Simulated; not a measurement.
# Phonons of LaSb under compression and expansion

LaSb, cubic, space group Fm3̄m (No. 225); a = 6.452 Å. Phonons computed with PBEsol in the unnamed code at this volume V and at 0.97 and 1.03 V.

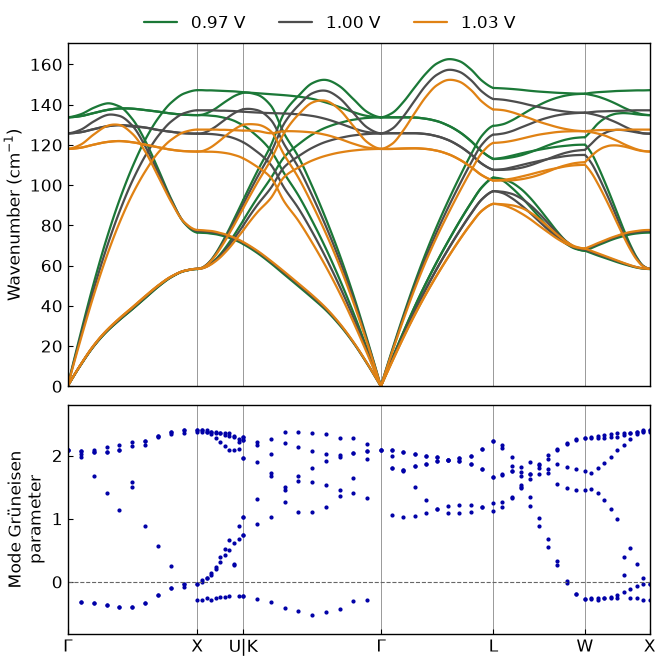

From 97 to 103 % of the volume the highest frequency goes from 163 cm⁻¹ to 152 cm⁻¹. Not every branch softens on expansion: branch 1 between K and Γ, about 40 % of the way from K hardens. The lower panel gives the mode Grüneisen parameters, −d ln ω / d ln V, one dot for each branch and wavevector. Their median on this path is 1.77. The lowest, −0.5, is negative: that mode hardens when the crystal expands.

Wall times in the study that this comes from, which may hold more runs than are used here (unnamed code, PBEsol, LaSb, 2 atoms, cutoff 420 eV), all on 4 threads of Intel Xeon Platinum 8488C (Sapphire Rapids), shared host:

| run | k-mesh | q-mesh | runs | wall time |
| --- | --- | --- | --- | --- |
| SCF | 6×6×6 | – | 1 | 1.6 s |
| cell relaxation | 12×12×12 | – | 2 | 4.4 to 4.7 s each |
| DFPT phonons | 12×12×12 | – | 1 | 12 s |
| DFPT phonons | 12×12×12 | 4×4×4 | 3 | 4.9 to 5.1 min each |
| SCF | 12×12×12 | – | 2 | 1.1 to 1.2 s each |
